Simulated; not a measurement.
Single-point calculation, with input and output: Si

System: Si (slab, 8 atoms in the cell).
Method: DFT PBE, scalar-relativistic, plane waves, PAW, spin-polarised.

The structure derives from a Materials Project entry. It belongs to a series of runs on one base structure; here: the slab alone at its places under the adsorbate. Figures and captions count atoms from 1; the log counts them from 0 in places.

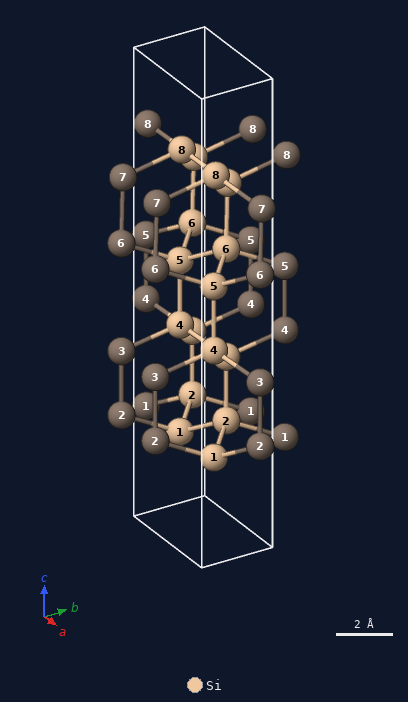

*The structure as given in the input (ball-and-stick view of the 2 × 1 repeat of the cell, with the vacuum cut short, seen slightly off an axis; neighbours outside the cell are drawn fainter; atoms are numbered from 1 in the order of the input).*

Input:
```yaml
crystal:
  lattice:
    - [3.83131746, 0.0, 0.0]
    - [-1.91565873, 3.31801825, 0.0]
    - [0.0, 0.0, 28.3369634412]
  atoms:
    - { symbol: Si, position: [0.666666665, 0.333333335, 0.2999615685], spin: -0.25 }
    - { symbol: Si, position: [0.333333335, 0.666666665, 0.3281237493] }
    - { symbol: Si, position: [0.333333335, 0.666666665, 0.4116993992] }
    - { symbol: Si, position: [0.666666665, 0.333333335, 0.43986158] }
    - { symbol: Si, position: [0.6694203036, 0.3305796964, 0.5239424354] }
    - { symbol: Si, position: [0.3362623688, 0.6637376313, 0.5527424256] }
    - { symbol: Si, position: [0.2908593157, 0.7091406843, 0.6364514861] }
    - { symbol: Si, position: [0.619105602, 0.3808943979, 0.6658750411] }
basis:
  ecutwfc: 420
  fft_grid_basis: typed
kpoints:
  mp_grid: { grid: [9, 9, 1] }
hamiltonian:
  xc: pbe
scf:
  occupations: { method: gaussian, width: 0.1 }
output:
  forces: true
  eigenvalues: true
  populations: true
  write_density: true
  volumetric_format: npy
efield:
  axis: 3
  dipole_correction: true
  ramp_width: 0.04
magnetization:
  spin_polarized: true
```

Run as:
```bash
dft run input.yaml --threads 1 --pin off --max-ram 2211MiB --backend cpu --events-out ev --progress --plain --runs-dir out
```

What the program printed:
```
Engine: dft, aarch64-unknown-linux-gnu
Pseudopotentials: kind: paw
Pseudopotential: Si, paw, valence charge 4, recommended cutoff 420 eV (normal), Si.paw
Functional definition: PBE
  parameter kappa = 0.804
  parameter beta = 0.06672455060314922
  exchange = pbe_x(kappa = kappa, mu = beta*pi^2/3)
  correlation = pbe_c(beta = beta)
Crystal: 8 atoms, lattice volume = 360.230 Å³
Basis set: ecut = 420 eV, 7007 PW (Γ), exchange–correlation on 54×54×384 points (8 copies of the dense FFT grid, shifted against one another)
Bands: 25, of which v1, the nominal top of the filled ones, is band 16 counted from 1 (15 counted from 0)
Symmetry: 2 space group operations
k-points: 25 of 81 (time reversal used)
Non-local potential: Si, projectors of the file, l = 0: 2, l = 1: 2, l = 2: 2
PAW form: soft (Blöchl's): semilocal exchange-correlation on the pseudo side does not see the compensation charge
PAW one-centre angular grid: Si, 110 points (default); XC on 64 Gauss nodes
Initial density: superposition of atomic densities (neutral atoms: chi_scale 0, normalization atom)
Starting moments: Σ|m| = 0.25 μB on 1 of 8 sites
Initial wavefunctions: pseudopotential atomic-orbital guess
Functional: x = pbe(κ = 0.804, μ = 0.2195149727645171), c = pbe(β = 0.06672455060314922)
SCF iter   1: F=—  HF=-5084.588793 eV  |F-HF|=—  |Δ(HF+E_count)|=         —  Δρ=1.46e-2 (↑1.46e-2 ↓1.44e-2)  dr2=3.88e0  dr2_m=2.78e-3  M=-0.179 μB ∫|m|=0.265 μB  β_m=0.30  ethr=3.10e-3  p=-0.000 e·Å  D=-6.75e-9 V/Å  ΔV_dip=0.00 eV  dr2_dipole=1.09e-3  V_vac-E_F(+/−)=6.34/6.34 eV  ⟨swp⟩=10.0  Hψ=8831  notcnv=0
efield: sawtooth ramp at fractional position 0.9629 (placed from the atoms, in the widest stretch of the axis that holds none; the zero of the levels goes with the place), width 0.0400; the density the first Hamiltonian is built on has a dipole p = -0.000 e·Å; the dipole correction subtracts the counter field D = -6.75e-9 V/Å, which shifts the + side's vacuum level by +0.00 eV against the − side's; the planar-averaged density in the ramp window peaks in size at 2.9e-8 e/Å³
preconditioner: auto → LDOS  [metal: Δε(μ)=0.026 eV  Ē_g=7.782 eV  σ=0.100 eV  W_gap=0.14  n_scr=16 (ndim 8)  ℏωp=11.1 eV  f_vac=0.475  D(μ)=5.66/eV (n_scr^D=14)]
spin=Collinear: LDOS preconditioning applied to the charge; magnetization (m = ρ↑ − ρ↓) channel mixes plain (no charge-response kernel on spin).
SCF iter   2: F=—  HF=-5084.184755 eV  |F-HF|=—  |Δ(HF+E_count)|=   4.04e-1  Δρ=1.03e-2 (↑1.03e-2 ↓1.01e-2)  dr2=2.38e0  dr2_m=2.06e-3  M=-0.187 μB ∫|m|=0.317 μB  β_m=0.30  ethr=3.10e-3  p=-0.000 e·Å  D=-3.97e-5 V/Å  ΔV_dip=0.00 eV  dr2_dipole=6.87e-4  V_vac-E_F(+/−)=6.10/6.09 eV  ⟨swp⟩=1.0  Hψ=1650  notcnv=0  defer=4  κ⁻¹=1.0e0(r=1)
SCF iter   3: F=—  HF=-5083.789609 eV  |F-HF|=—  |Δ(HF+E_count)|=   3.95e-1  Δρ=2.81e-3 (↑2.51e-3 ↓2.81e-3)  dr2=6.29e-1  dr2_m=1.98e-3  M=-0.198 μB ∫|m|=0.379 μB  β_m=0.30  ethr=3.10e-3  p=-0.000 e·Å  D=-1.98e-4 V/Å  ΔV_dip=0.01 eV  dr2_dipole=9.18e-4  V_vac-E_F(+/−)=5.45/5.44 eV  ⟨swp⟩=3.5  Hψ=2330  notcnv=0  defer=4  κ⁻¹=5.2e-3(r=2)
SCF iter   4: F=—  HF=-5083.806703 eV  |F-HF|=—  |Δ(HF+E_count)|=   1.71e-2  Δρ=2.99e-3 (↑2.99e-3 ↓2.68e-3)  dr2=2.44e-1  dr2_m=2.20e-3  M=-0.209 μB ∫|m|=0.447 μB  β_m=1.00  ethr=1.97e-3  p=-0.001 e·Å  D=-5.52e-4 V/Å  ΔV_dip=0.02 eV  dr2_dipole=4.03e-3  V_vac-E_F(+/−)=5.28/5.27 eV  ⟨swp⟩=3.2  Hψ=2649  notcnv=0  defer=102  κ⁻¹=1.4e-3(r=3)
SCF iter   5: F=—  HF=-5083.792947 eV  |F-HF|=—  |Δ(HF+E_count)|=   1.38e-2  Δρ=2.33e-3 (↑2.33e-3 ↓2.05e-3)  dr2=1.46e-1  dr2_m=4.60e-3  M=-0.237 μB ∫|m|=0.732 μB  β_m=1.00  ethr=7.62e-4  p=-0.001 e·Å  D=-6.42e-4 V/Å  ΔV_dip=0.02 eV  dr2_dipole=1.58e-2  V_vac-E_F(+/−)=5.15/5.13 eV  ⟨swp⟩=1.0  Hψ=1148  notcnv=0  defer=102  κ⁻¹=1.2e-3(r=4)
SCF iter   6: F=—  HF=-5083.827051 eV  |F-HF|=—  |Δ(HF+E_count)|=   3.41e-2  Δρ=2.68e-3 (↑2.68e-3 ↓2.47e-3)  dr2=1.77e-1  dr2_m=7.60e-3  M=-0.221 μB ∫|m|=1.101 μB  β_m=1.00  ethr=4.57e-4  p=-0.001 e·Å  D=-6.99e-4 V/Å  ΔV_dip=0.02 eV  dr2_dipole=2.19e-2  V_vac-E_F(+/−)=5.15/5.13 eV  ⟨swp⟩=1.1  Hψ=1151  notcnv=0  defer=102  κ⁻¹=1.4e-4(r=5)
SCF iter   7: F=—  HF=-5083.872535 eV  |F-HF|=—  |Δ(HF+E_count)|=   4.55e-2  Δρ=2.64e-3 (↑2.64e-3 ↓2.58e-3)  dr2=2.16e-1  dr2_m=6.94e-3  M=-0.135 μB ∫|m|=1.442 μB  β_m=1.00  ethr=4.57e-4  p=-0.001 e·Å  D=-7.43e-4 V/Å  ΔV_dip=0.02 eV  dr2_dipole=2.26e-2  V_vac-E_F(+/−)=5.15/5.13 eV  ⟨swp⟩=1.5  Hψ=1223  notcnv=0  defer=102  κ⁻¹=1.0e-5(r=6)
SCF iter   8: F=—  HF=-5083.913048 eV  |F-HF|=—  |Δ(HF+E_count)|=   4.05e-2  Δρ=2.58e-3 (↑2.50e-3 ↓2.58e-3)  dr2=2.49e-1  dr2_m=2.79e-3  M=-0.059 μB ∫|m|=1.640 μB  β_m=1.00  ethr=4.57e-4  p=-0.002 e·Å  D=-1.16e-3 V/Å  ΔV_dip=0.03 eV  dr2_dipole=1.49e-2  V_vac-E_F(+/−)=5.15/5.12 eV  ⟨swp⟩=1.6  Hψ=1361  notcnv=0  defer=102  κ⁻¹=9.8e-6(r=7)
SCF iter   9: F=—  HF=-5083.901409 eV  |F-HF|=—  |Δ(HF+E_count)|=   1.16e-2  Δρ=1.83e-3 (↑1.75e-3 ↓1.83e-3)  dr2=1.42e-1  dr2_m=5.64e-4  M=-0.040 μB ∫|m|=1.718 μB  β_m=0.91  ethr=4.57e-4  p=-0.005 e·Å  D=-2.40e-3 V/Å  ΔV_dip=0.07 eV  dr2_dipole=9.55e-3  V_vac-E_F(+/−)=4.95/4.88 eV  ⟨swp⟩=1.7  Hψ=1297  notcnv=0  defer=102
Mixer restart at iter 9: flushing history
spin-set hold released at iteration 9 (site moments contracting): the magnetisation degrees of freedom join the quasi-Newton model from the next iteration; the mixer history was flushed
SCF iter  10: F=—  HF=-5083.885059 eV  |F-HF|=—  |Δ(HF+E_count)|=   1.64e-2  Δρ=1.14e-3 (↑9.99e-4 ↓1.14e-3)  dr2=2.76e-2  dr2_m=1.68e-4  M=-0.025 μB ∫|m|=1.740 μB  β_m=0.43  ethr=4.43e-4  p=-0.013 e·Å  D=-6.54e-3 V/Å  ΔV_dip=0.19 eV  dr2_dipole=3.02e-3  V_vac-E_F(+/−)=4.86/4.68 eV  ⟨swp⟩=1.7  Hψ=1270  notcnv=0  defer=102
density mixer auto → msr1: a metal under ldos (density of states about μ 0.61 of a free-electron gas's, 16 screened modes)
SCF iter  11: F=—  HF=-5083.879434 eV  |F-HF|=—  |Δ(HF+E_count)|=   5.62e-3  Δρ=4.91e-4 (↑4.38e-4 ↓4.91e-4)  dr2=3.88e-3  dr2_m=8.11e-5  M=-0.028 μB ∫|m|=1.746 μB  β_m=0.57  ethr=8.61e-5  p=-0.007 e·Å  D=-3.50e-3 V/Å  ΔV_dip=0.10 eV  dr2_dipole=4.59e-5  V_vac-E_F(+/−)=4.77/4.67 eV  ⟨swp⟩=2.1  Hψ=1826  notcnv=0  defer=102
SCF iter  12: F=—  HF=-5083.878869 eV  |F-HF|=—  |Δ(HF+E_count)|=   5.66e-4  Δρ=1.12e-4 (↑1.00e-4 ↓1.12e-4)  dr2=1.85e-4  dr2_m=1.18e-5  M=-0.028 μB ∫|m|=1.751 μB  β_m=0.63  ethr=1.21e-5  p=-0.006 e·Å  D=-2.87e-3 V/Å  ΔV_dip=0.08 eV  dr2_dipole=1.57e-5  V_vac-E_F(+/−)=4.75/4.67 eV  ⟨swp⟩=2.5  Hψ=1963  notcnv=0  defer=102
SCF iter  13: F=—  HF=-5083.878911 eV  |F-HF|=—  |Δ(HF+E_count)|=   4.25e-5  Δρ=4.56e-5 (↑4.56e-5 ↓4.40e-5)  dr2=9.09e-5  dr2_m=2.59e-6  M=-0.028 μB ∫|m|=1.752 μB  β_m=0.57  ethr=5.78e-7  p=-0.005 e·Å  D=-2.44e-3 V/Å  ΔV_dip=0.07 eV  dr2_dipole=3.11e-7  V_vac-E_F(+/−)=4.74/4.68 eV  ⟨swp⟩=2.4  Hψ=1988  notcnv=0  defer=102
SCF iter  14: F=—  HF=-5083.878960 eV  |F-HF|=—  |Δ(HF+E_count)|=   4.90e-5  Δρ=1.82e-5 (↑1.82e-5 ↓1.58e-5)  dr2=4.42e-6  dr2_m=6.35e-7  M=-0.028 μB ∫|m|=1.753 μB  β_m=0.59  ethr=2.84e-7  p=-0.005 e·Å  D=-2.44e-3 V/Å  ΔV_dip=0.07 eV  dr2_dipole=2.05e-7  V_vac-E_F(+/−)=4.75/4.68 eV  ⟨swp⟩=2.0  Hψ=1627  notcnv=0  defer=102
SCF iter  15: F=—  HF=-5083.878963 eV  |F-HF|=—  |Δ(HF+E_count)|=   2.90e-6  Δρ=8.56e-6 (↑8.56e-6 ↓7.89e-6)  dr2=4.59e-7  dr2_m=1.78e-7  M=-0.028 μB ∫|m|=1.754 μB  β_m=0.64  ethr=1.38e-8  p=-0.005 e·Å  D=-2.47e-3 V/Å  ΔV_dip=0.07 eV  dr2_dipole=7.94e-10  V_vac-E_F(+/−)=4.75/4.68 eV  ⟨swp⟩=2.1  Hψ=1897  notcnv=0  defer=102
SCF iter  16: F=—  HF=-5083.878964 eV  |F-HF|=—  |Δ(HF+E_count)|=   9.98e-7  Δρ=3.36e-6 (↑3.36e-6 ↓3.33e-6)  dr2=6.32e-8  dr2_m=3.30e-8  M=-0.028 μB ∫|m|=1.754 μB  β_m=0.70  ethr=3.13e-10  p=-0.005 e·Å  D=-2.47e-3 V/Å  ΔV_dip=0.07 eV  dr2_dipole=6.19e-9  V_vac-E_F(+/−)=4.75/4.68 eV  ⟨swp⟩=15.7  Hψ=8528  notcnv=0
SCF iter  17: F=—  HF=-5083.878964 eV  |F-HF|=—  |Δ(HF+E_count)|=   1.83e-7  Δρ=1.37e-6 (↑1.28e-6 ↓1.37e-6)  dr2=3.31e-8  dr2_m=4.66e-9  M=-0.028 μB ∫|m|=1.754 μB  β_m=0.64  ethr=1.97e-10  p=-0.005 e·Å  D=-2.47e-3 V/Å  ΔV_dip=0.07 eV  dr2_dipole=4.42e-10  V_vac-E_F(+/−)=4.75/4.68 eV  ⟨swp⟩=5.3  Hψ=4183  notcnv=0
SCF iter  18: F=—  HF=-5083.878964 eV  |F-HF|=—  |Δ(HF+E_count)|=   1.51e-8  Δρ=5.90e-7 (↑5.25e-7 ↓5.90e-7)  dr2=2.13e-9  dr2_m=9.00e-10  M=-0.028 μB ∫|m|=1.754 μB  β_m=0.76  ethr=1.03e-10  p=-0.005 e·Å  D=-2.47e-3 V/Å  ΔV_dip=0.07 eV  dr2_dipole=9.82e-11  V_vac-E_F(+/−)=4.75/4.68 eV  ⟨swp⟩=4.6  Hψ=4303  notcnv=0
SCF iter  19: F=-5083.878964 eV  HF=-5083.878964 eV  |F-HF|=6.56e-10  |Δ(HF+E_count)|=   6.38e-9  Δρ=1.79e-7 (↑1.52e-7 ↓1.79e-7)  dr2=1.99e-10  dr2_m=7.67e-11  M=-0.028 μB ∫|m|=1.754 μB  ethr=6.66e-12  p=-0.005 e·Å  D=-2.47e-3 V/Å  ΔV_dip=0.07 eV  dr2_dipole=6.12e-11  V_vac-E_F(+/−)=4.75/4.68 eV  ⟨swp⟩=3.2  Hψ=3063  notcnv=0
SCF 1 converged in 19 iterations: F = -5083.878964 eV  dr2 = 1.99e-10
  greatest PAW one-centre occupation: 0.685 electrons in one spin orbital (limit 2), on the Si atom at site 7 (counted from 0), in its partial waves of l = 0
```

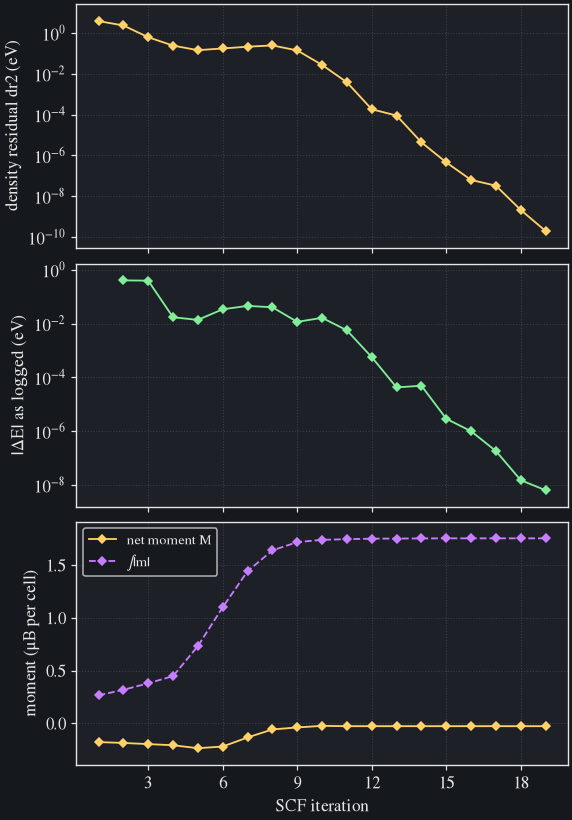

*Convergence of the self-consistent field: density residual dr2, size of the energy change and magnetic moment against the SCF iteration.*

The residual falls almost steadily, with no more than small rises. The net moment goes from −0.2 to 0.0 μB per cell.

```
SCF converged after 19 iterations
Magnetization: -0.0280 μB (15.9860 up, 16.0140 down)
Absolute magnetization: 1.7612 μB (∫|ρ↑−ρ↓|, with the PAW one-centre terms)
Spin contamination: 0.8402 ħ² per cell (⟨S²⟩ above its minimum at these occupations)
Per-site moments (μB) at R_I (Å): [(-0.21888422055406417, 0.9700199272961035), (-0.028437804264640192, 0.9700199272961035), (-0.04502788930156437, 0.9700199272961035), (-0.007210376054947951, 0.9700199272961035), (0.0062904786754149735, 0.9721248455621795), (0.044221873455012946, 0.9721248455621795), (0.030056059620088532, 0.9621045316992318), (0.20434664231349903, 0.9621045316992318)]
Free energy (F): -5083.878964 eV
Harris-Foulkes:  -5083.878964 eV  (|F-HF|=6.56e-10)
Internal energy: -5083.875201 eV  (E = F + TS)
E sigma→0 (E₀):  -5083.877083 eV
Entropy (-TS):   -0.003763 eV (-0.470 meV/atom)
Fermi energy:    0.170414 eV
Dipole field:    D = -0.002459 V/Å  (p = -0.004895 e·Å, saw-weighted, corrected)
Work function:   Φ+ = 4.7471 eV   Φ− = 4.6774 eV
Levels:          The Fermi level and band energies are counted from a zero that moves with the ramp; work functions are not
--- Per-component energies (eV) ---
  E_band       = -150.626229
  E_kinetic    = 318.380747
  E_local      = -10881.795647  (includes V_loc(G=0)·N_el)
  E_nonlocal   = 207.594132
  E_hartree    = 5297.315673
  E_xc         = -438.972533
  E_vxc        = -370.383946  (∫ρ·V_xc dr)
  E_paw        = -4101.455966  (= ΣΔE_a)
  E_vpaw       = -19.050735  (= ΣTr[D̂ρ^β])
  E_aug_tail   = 0.000050  (compensation charges beyond the density's cutoff)
  E_efield     = 0.000006  (sawtooth field / dipole correction)
  E_vefield    = -0.001295  (∫n·V_field dr)
  E_ewald      = 4515.058336
  E_smearing   = -0.003763  (= −TS)
  E_closure    = 0.000000  (closes the sum)
  Σ components = -5083.878964   (vs F -5083.878964, Δ=0.00e0)
--- Forces (eV/Å), atoms counted from 1 ---
  atom   1  Si     0.00890250    -0.00513986     0.33491537
  atom   2  Si    -0.00220937     0.00127558    -0.63805441
  atom   3  Si    -0.00470153     0.00271443     0.23722051
  atom   4  Si    -0.01103935     0.00637357     0.05068455
  atom   5  Si     0.02004940    -0.01157553     0.08629788
  atom   6  Si    -0.11883276     0.06860813    -0.15534107
  atom   7  Si    -0.23263426     0.13431145     0.60892176
  atom   8  Si     0.34046696    -0.19656869    -0.52464535
  max |Σ_I F_I| component: 1.59e-6 eV/Å
--- Band table (eV; the first three rows and the last of 50) ---
  k-point 0 ↑: bands = ["-11.6203", "-11.0922", "-10.3522", "-9.7444", "-6.1575", "-4.5977", "-2.6192", "-0.9843", "-0.9768", "-0.6018", "-0.5399", "-0.3579", "-0.1173", "-0.0092", "0.2317", "0.2953", "0.8775", "1.6589", "2.1686", "2.6241", "2.6739", "3.0444", "3.2118", "3.2791", "3.5075"]
  k-point 1 ↑: bands = ["-11.4770", "-10.9495", "-10.2089", "-9.5981", "-6.0875", "-4.5524", "-2.6506", "-2.0232", "-1.5784", "-1.2632", "-0.9882", "-0.8820", "-0.8012", "-0.3689", "-0.1144", "0.0181", "0.8341", "2.0831", "2.5424", "3.0139", "3.0887", "3.3216", "3.4064", "3.7216", "3.8268"]
  k-point 2 ↑: bands = ["-11.0545", "-10.5294", "-9.7872", "-9.1654", "-6.0087", "-4.6818", "-3.5352", "-3.3222", "-2.8361", "-2.5425", "-1.7919", "-1.7139", "-1.3618", "-0.8731", "-0.5285", "-0.0787", "0.5680", "1.7530", "1.9713", "2.6881", "3.2612", "3.5327", "3.8919", "4.1049", "4.7208"]
  k-point 24 ↓: bands = ["-9.6501", "-9.1212", "-8.3948", "-7.6859", "-7.4225", "-6.7937", "-6.1303", "-5.5639", "-3.8398", "-2.6075", "-2.4942", "-2.0374", "-1.9763", "-1.5021", "-1.0955", "-0.6298", "0.0517", "1.0122", "1.5074", "1.9493", "2.3777", "2.7503", "3.0858", "4.0105", "4.1304"]
--- Löwdin populations: 8 sites ---
  site symbol       q [e]    m [muB]
     0     Si      3.9381    -0.7073
     1     Si      3.9729    -0.0008
     2     Si      3.9539    -0.1044
     3     Si      3.9585    -0.0113
     4     Si      3.9573     0.0099
     5     Si      3.9536     0.1041
     6     Si      3.9743     0.0092
     7     Si      3.9412     0.6738
  spilling = 0.010943 (of n_electrons = 32.000000)
```

File populations.tsv:
```
# site	symbol	l	j	q_up	q_dn
# orbitals = lowdin
# n_electrons = 32.000000
# spilling = 0.010943
0	Si	0_3S	-	0.620415	0.709928
0	Si	1_3P	-	0.995019	1.612765
1	Si	0_3S	-	0.597990	0.594820
1	Si	1_3P	-	1.388087	1.392040
2	Si	0_3S	-	0.595611	0.612798
2	Si	1_3P	-	1.329126	1.416359
3	Si	0_3S	-	0.597036	0.600915
3	Si	1_3P	-	1.376538	1.383962
4	Si	0_3S	-	0.602617	0.599522
4	Si	1_3P	-	1.380999	1.374170
5	Si	0_3S	-	0.616303	0.599244
5	Si	1_3P	-	1.412560	1.325510
6	Si	0_3S	-	0.601683	0.604227
6	Si	1_3P	-	1.390062	1.378335
7	Si	0_3S	-	0.717469	0.630993
7	Si	1_3P	-	1.590004	1.002719
```

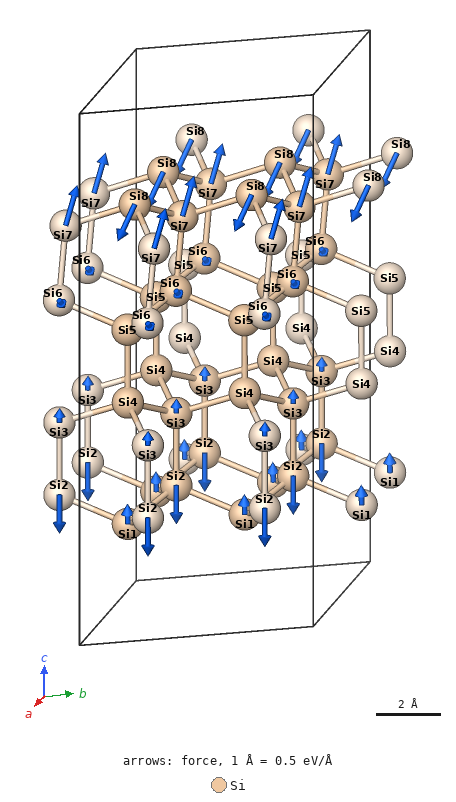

*Forces on the atoms as blue arrows (ball-and-stick view of the 2 × 2 repeat of the cell, with the vacuum cut short, seen slightly off an axis; neighbours outside the cell are drawn fainter; atoms are numbered from 1 in the order of the input).*

The largest act on Si7 (0.67 eV/Å); Si8 (0.66 eV/Å); Si2 (0.64 eV/Å); Si1 (0.34 eV/Å), among others. The geometry is not a stationary point of this energy.

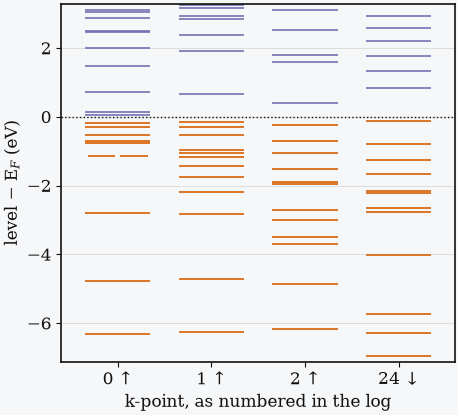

*Kohn–Sham levels near the Fermi level (dotted) at the few k-points that the log prints; levels within 0.02 eV of each other stand side by side.*

The system is metallic on the full mesh.

Key numbers:

- outcome: converged
- electrons treated: 32
- free energy: −5083.8790 eV
- work function, top face: 4.75 eV
- work function, bottom face: 4.68 eV
- Fermi energy: 0.170 eV
- gap on the k-point mesh: none (metallic)
- net moment of the cell: −0.03 μB
- integrated absolute moment: 1.76 μB
- work function (upper face): 4.75 eV
- largest force (length of the vector): 0.666 eV/Å
- hardware: 1 thread of Arm Neoverse V1, 24 GiB of memory available, shared host
- wall time: 89 s
- peak memory: 0.69 GiB
